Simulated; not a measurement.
# AlBH (quartet): wave-function methods side by side at a displaced geometry (v2), 6-31G, part 2 of 2

Gaussian basis; 6-31G, core rule «outside noble gas», up to 6 orbitals frozen. Earlier steps stand in the parts before.

## 12. CASSCF and MRCISD+Q, 7 electrons in 9 orbitals

Contents of in.yaml:

```yaml
crystal:
  periodic: [false, false, false]
  atoms:
    - {symbol: B, position_ang: [0.084376, 0.005225, 1.811998]}
    - {symbol: Al, position_ang: [-0.080498, 0.013599, -0.113409]}
    - {symbol: H, position_ang: [-0.003878, -0.018825, -1.698589]}
basis:
  gaussian: {orbitals: 6-31G}
magnetization: {spin_polarized: false, initial_magnetization: 3}
correlation: {method: fic_mrcisd_q, electrons: outside_noble_gas, active_space: {window: {electrons: 7, orbitals: 9}, shells: [{species: Al, l: s, shell: 3}, {species: Al, l: p, shell: 3}, {species: B, l: s, shell: 2}, {species: B, l: p, shell: 2}, {species: H, l: s, shell: 1}]}}
```

Run with:

```bash
> dft run in.yaml --threads 1 --pin off --events-out ev --progress --plain --max-ram 2393MiB
```

What it wrote, shortened:

```text
Functional definition: HF
  name "HF"
  cite "Fock, Z. Phys. 61, 126 (1930) doi:10.1007/BF01340294"
  parent pbe
[...]
498 factors; integrals over basis functions are off by at most 9.8e-8 eV
[...]
mean field -7265.13757116 eV, -266.9888812529 hartree, gradient 2.8e-6 eV, S^2 3.750000; 2 other end points of the search recorded, 0 dependent functions left out
reference -7265.13757116 eV, -266.9888812529 hartree; 11, 8 occupied and 13, 16 virtual orbitals, 498 factors
state -7266.86830095 eV, -267.0524843998 hartree
contracted CI cycle   1: correlation 0.00000000 eV, 0.0000000000 hartree, residual 4.40e0 eV
contracted CI cycle   2: correlation -0.51137045 eV, -0.0187925174 hartree, residual 9.71e-1 eV
contracted CI cycle   3: correlation -0.53306397 eV, -0.0195897394 hartree, residual 2.25e-1 eV
contracted CI cycle   4: correlation -0.53419705 eV, -0.0196313796 hartree, residual 5.60e-2 eV
contracted CI cycle   5: correlation -0.53425913 eV, -0.0196336609 hartree, residual 1.29e-2 eV
contracted CI cycle   6: correlation -0.53426254 eV, -0.0196337861 hartree, residual 2.93e-3 eV
contracted CI cycle   7: correlation -0.53426271 eV, -0.0196337925 hartree, residual 7.09e-4 eV
state -7266.86830095 eV, -267.0524843998 hartree; corrected -7267.41167634 eV, -267.0724530770 hartree
Total energy: -7267.41167634 eV, -267.0724530770 hartree
Checks for a lower state left out: starts, orbital_swaps
```

It took 6 s on 1 thread of Arm Neoverse N1, shared host; peak memory 0.31 GiB.

From the report: 2,324 determinants; active occupations 1.97, 1.95, 0.99, 0.98, 0.98, 0.05, 0.04, 0.04, 0.01.

## 13. CASSCF and NEVPT2, 7 electrons in 9 orbitals

Contents of in.yaml:

```yaml
crystal:
  periodic: [false, false, false]
  atoms:
    - {symbol: B, position_ang: [0.084376, 0.005225, 1.811998]}
    - {symbol: Al, position_ang: [-0.080498, 0.013599, -0.113409]}
    - {symbol: H, position_ang: [-0.003878, -0.018825, -1.698589]}
basis:
  gaussian: {orbitals: 6-31G}
magnetization: {spin_polarized: false, initial_magnetization: 3}
correlation: {method: sc_nevpt2, electrons: outside_noble_gas, active_space: {window: {electrons: 7, orbitals: 9}, shells: [{species: Al, l: s, shell: 3}, {species: Al, l: p, shell: 3}, {species: B, l: s, shell: 2}, {species: B, l: p, shell: 2}, {species: H, l: s, shell: 1}]}}
```

Launched as before.

What it wrote:

```text
Functional definition: HF
  name "HF"
  cite "Fock, Z. Phys. 61, 126 (1930) doi:10.1007/BF01340294"
  parent pbe
  exchange = exact_x
  correlation = 0
498 factors; integrals over basis functions are off by at most 9.8e-8 eV
mean field evaluation 1: about -7263.5994 eV, gradient 7.1e0 eV
mean field evaluation 2: about -7263.6047 eV, gradient 7.1e0 eV
mean field evaluation 4: about -7264.9984 eV, gradient 2.0e0 eV
mean field evaluation 8: about -7265.1356 eV, gradient 3.1e-1 eV
mean field evaluation 16: about -7263.9179 eV, gradient 4.9e0 eV
mean field -7265.13757116 eV, -266.9888812529 hartree, gradient 2.8e-6 eV, S^2 3.750000; 2 other end points of the search recorded, 0 dependent functions left out
reference -7265.13757116 eV, -266.9888812529 hartree; 11, 8 occupied and 13, 16 virtual orbitals, 498 factors
state -7266.86830095 eV, -267.0524843998 hartree
state -7266.86830095 eV, -267.0524843998 hartree; corrected -7267.24747740 eV, -267.0664188774 hartree
Total energy: -7267.24747740 eV, -267.0664188774 hartree
Checks for a lower state left out: starts, orbital_swaps
```

Run time: 3.4 s. Hardware: 1 thread of Arm Neoverse N1, shared host.

From the report: 2,324 determinants; active occupations 1.97, 1.95, 0.99, 0.98, 0.98, 0.05, 0.04, 0.04, 0.01.

## 14. Full CI

Contents of in.yaml:

```yaml
crystal:
  periodic: [false, false, false]
  atoms:
    - {symbol: B, position_ang: [0.084376, 0.005225, 1.811998]}
    - {symbol: Al, position_ang: [-0.080498, 0.013599, -0.113409]}
    - {symbol: H, position_ang: [-0.003878, -0.018825, -1.698589]}
basis:
  gaussian: {orbitals: 6-31G}
magnetization: {spin_polarized: false, initial_magnetization: 3}
correlation: {method: fci, electrons: outside_noble_gas}
```

The command is unchanged.

What it wrote:

```text
Functional definition: HF
  name "HF"
  cite "Fock, Z. Phys. 61, 126 (1930) doi:10.1007/BF01340294"
  parent pbe
  exchange = exact_x
  correlation = 0
498 factors; integrals over basis functions are off by at most 9.8e-8 eV
mean field evaluation 1: about -7263.5994 eV, gradient 7.1e0 eV
mean field evaluation 2: about -7263.6047 eV, gradient 7.1e0 eV
mean field evaluation 4: about -7264.9984 eV, gradient 2.0e0 eV
mean field evaluation 8: about -7265.1356 eV, gradient 3.1e-1 eV
mean field evaluation 16: about -7263.9179 eV, gradient 4.9e0 eV
mean field -7265.13757116 eV, -266.9888812529 hartree, gradient 2.8e-6 eV, S^2 3.750000; 2 other end points of the search recorded, 0 dependent functions left out
mean field evaluation 32: about -7265.1681 eV, gradient 9.8e-2 eV
6 core orbitals not correlated: weight in the atoms' cores, before any rotation towards them, 1.000 or more for the frozen orbitals, at most 0.000 for the correlated occupied ones
reference -7265.13757116 eV, -266.9888812529 hartree; 5, 2 occupied and 13, 16 virtual orbitals, 498 factors
state -7267.41740897 eV, -267.0726637471 hartree
Total energy: -7267.41740897 eV, -267.0726637471 hartree
```

It took 13 s on 1 thread of Arm Neoverse N1, shared host.

From the report: 658,896 determinants, symmetry A''.

## 15. How many determinants matter

Natural occupations of the FCI state about the gap (report; correlated orbitals 1 to 10): 1.959, 1.939, 0.989, 0.973, 0.973, 0.052, 0.039, 0.039, 0.014, 0.006. The count of effectively unpaired electrons, Σ n²(2 − n)², is 3.04; a single determinant of this spin has 3.

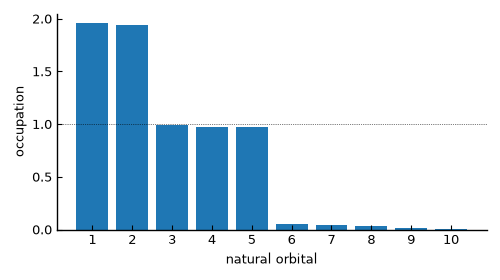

Natural occupations of the FCI state.

## 16. Misses and costs

The yardstick is full CI for this spin, exact in this basis with these frozen cores. Rows without a time come out of other runs: HF, MP2 and CCSD of CCSD(T), CCSDT of CCSDT(Q), CASSCF and MRCISD of the multireference runs. The times of RCCSD(T), UCCSD(T) include forces.

Differences are taken before rounding.

```tsv
method	energy from the lowest RHF (meV)	from FCI (meV)	time
RHF	0.0	+2279.9	
UHF	-31.0	+2249.0	
RMP2	-1591.9	+688.1	
UMP2	-1592.0	+687.9	
CISD	-2115.1	+164.8	0.87 s
RCCSD	-2182.8	+97.1	
UCCSD	-2183.8	+96.1	
RCCSD(T)	-2246.3	+33.6	1.4 s
UCCSD(T)	-2246.7	+33.3	1.5 s
BCCD(T)	-2244.8	+35.2	1.4 s
RCCSDT	-2271.8	+8.1	
UCCSDT	-2272.1	+7.8	
CISDTQ	-2276.9	+3.1	11 s
RCCSDT(Q)	-2277.6	+2.3	3.5 s
UCCSDT(Q)	-2278.0	+1.9	3.2 s
RCCSDTQ	-2279.5	+0.4	22 s
UCCSDTQ	-2279.8	+0.2	22 s
CASSCF valence	-1730.8	+549.1	
NEVPT2 valence	-2110.0	+169.9	3.4 s
MRCISD valence	-2265.1	+14.8	
MRCISD+Q valence	-2274.2	+5.7	6 s
FCI	-2279.9	0	13 s
```

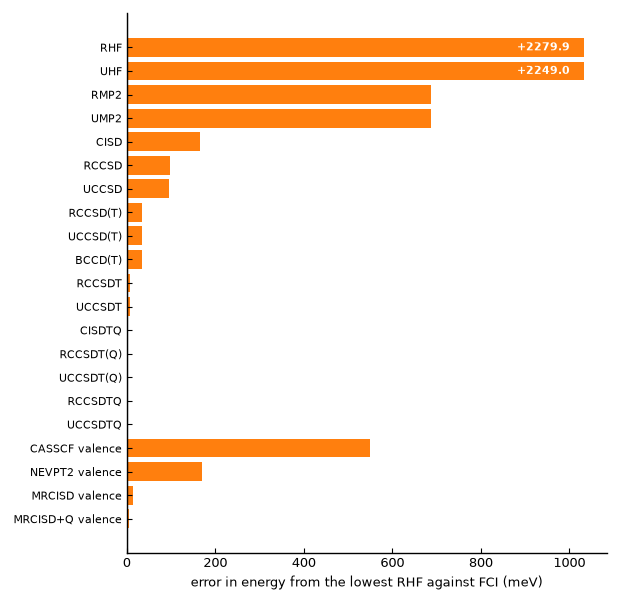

Deviations from FCI, method by method. Bars with a number in them are cut short.

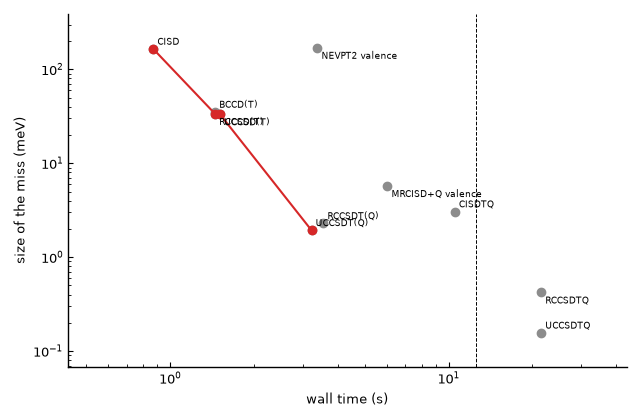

Miss against cost. Red marks the levels that no quicker level drawn beats (of those quicker than the yardstick), and the dashed line is the time of FCI. Times are from a shared host.

## 17. Outcome

What follows sums up all 2 parts.

```
                         quantity                                                                                                                          value
         FCI below the RHF energy                                                                                                                     -2.2799 eV
                    RMP2 from FCI                                                                                                                     +688.1 meV
                    UMP2 from FCI                                                                                                                     +687.9 meV
                   RCCSD from FCI                                                                                                                      +97.1 meV
                RCCSD(T) from FCI                                                                                                                      +33.6 meV
                UCCSD(T) from FCI                                                                                                                      +33.3 meV
               RCCSDT(Q) from FCI                                                                                                                       +2.3 meV
               UCCSDT(Q) from FCI                                                                                                                       +1.9 meV
          NEVPT2 valence from FCI                                                                                                                     +169.9 meV
        MRCISD+Q valence from FCI                                                                                                                       +5.7 meV
levels within 1 kcal/mol (43 meV)  RCCSD(T), UCCSD(T), BCCD(T), RCCSDT, UCCSDT, CISDTQ, RCCSDT(Q), UCCSDT(Q), RCCSDTQ, UCCSDTQ, MRCISD valence, MRCISD+Q valence
                    T1 diagnostic                                                                                                                          0.030
   effectively unpaired electrons                                                                                                                           3.04
```

What this shows: RCCSD(T) misses by +33.6 meV, 1.5 % of the correlation energy. One determinant dominates. Of the multireference levels listed MRCISD+Q valence comes nearest in total energy (+5.7 meV), which doesn't show that its space is the better one. These misses are within one basis, not against nature; the frozen cores of restricted and unrestricted runs differ, which can shift their rows.

UCCSDT(Q) reaches 1.9 meV from the reference in 3.2 s, where FCI took 13 s; the quickest level in the cost chart, CISD, takes 0.87 s and misses by 164.8 meV.
